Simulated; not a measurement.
The crystal is MgO (Fm-3m).

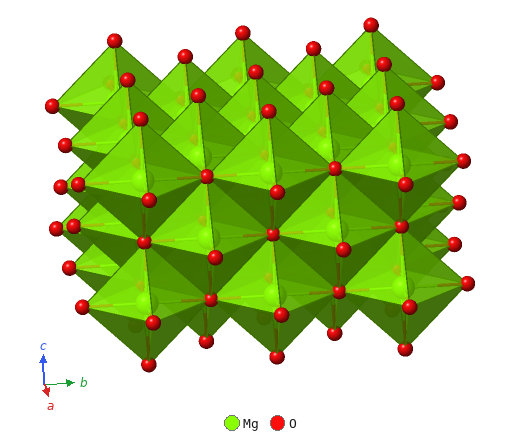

The structure (magnesium green, oxygen red). 2×2×1 conventional cells are drawn. Some periodic images of atoms are drawn too.

The structure is cubic, space group Fm-3m (No. 225). The conventional cell has a = 4.194 Å, b = 4.194 Å, c = 4.194 Å, α = 90.00°, β = 90.00°, γ = 90.00°. Mg has 6 O at 2.10 Å nearest. O has 6 Mg at 2.10 Å nearest. Farther neighbours and most contacts between anions are not listed.

```xyz
2
Lattice="0.0000 2.0970 2.0970 2.0970 0.0000 2.0970 2.0970 2.0970 0.0000" Properties=species:S:1:pos:R:3 pbc="T T T"
Mg    0.0000    0.0000    0.0000
O     2.0970    2.0970    2.0970
```

The cell and positions are those that the Materials Project relaxed with its own functionals (PBE, PBE+U or r2SCAN), kept fixed.

Gaps computed with an electronic-structure code without a self-energy: LDA 4.79 eV, PBEsol 4.77 eV, PBE 4.87 eV, HSE06 6.63 eV and PBE0 7.37 eV. The mean ε∞ by PBE perturbation theory is 3.19.

**Question.** Estimate the G0W0@PBE gap with 8×8×8 mesh, 146 empty bands, screening to 230 eV, PAW set soft_1 files.

About 7.41 eV: on its mesh the run moves the gap from 4.87 eV by +2.54 eV. Among the scalar-relativistic levels given, PBE0 is nearest (−0.04 eV). One-shot corrections scale roughly with one over ε∞, here 0.31. Bands and cutoff are finite, so the gap is not at the basis limit. The miss can reach some tenths of an eV and take either sign; the mesh is an error of its own.

Wall times in the study that this comes from, which may hold more runs than are used here (MgO, 2 atoms, cutoff 420 eV), all on 1 × NVIDIA H100 80GB HBM3 (shared by up to 3 runs) with 4 threads of AMD EPYC 7R13 (Zen 3), shared host:

| run | level | k-mesh | empty bands | screening cutoff | frequencies | wall time |
| --- | --- | --- | --- | --- | --- | --- |
| SCF and bands | PBE | 10×10×10 | – | – | – | 3 s |
| G0W0 | PBE | 8×8×8 | 146 | 230 eV | contour deformation | 19 s |
| SCF and bands | HSE06 | 6×6×6 | – | – | – | 8.2 s |
| dielectric response | PBE | 8×8×8 | – | – | – | 9.8 s |
| SCF and bands | PBE0 | 6×6×6 | – | – | – | 12 s |
| SCF and bands | LDA | 10×10×10 | – | – | – | 7.8 s |
| SCF and bands | PBEsol | 10×10×10 | – | – | – | 5.1 s |

[Paths, hosts, dates, memory and timing lines, banners, echoed tables and standing remarks are left out of the program output.]

[Logs are printed without paths, hosts, clocks, repeated set-up lines and the standing remarks that a program may print on its own settings, such as how far it seeks lower states.]

[Runs of the session that timed out or met a known fault of the program may be left out.]

[Cells called generated may have been cut or substituted from an entry of the Crystallography Open Database or the Materials Project.]

[Hosts, paths, dates, database ids (printed as entryN), source tags and the programs' standing remarks are cut or masked in the printed files.]
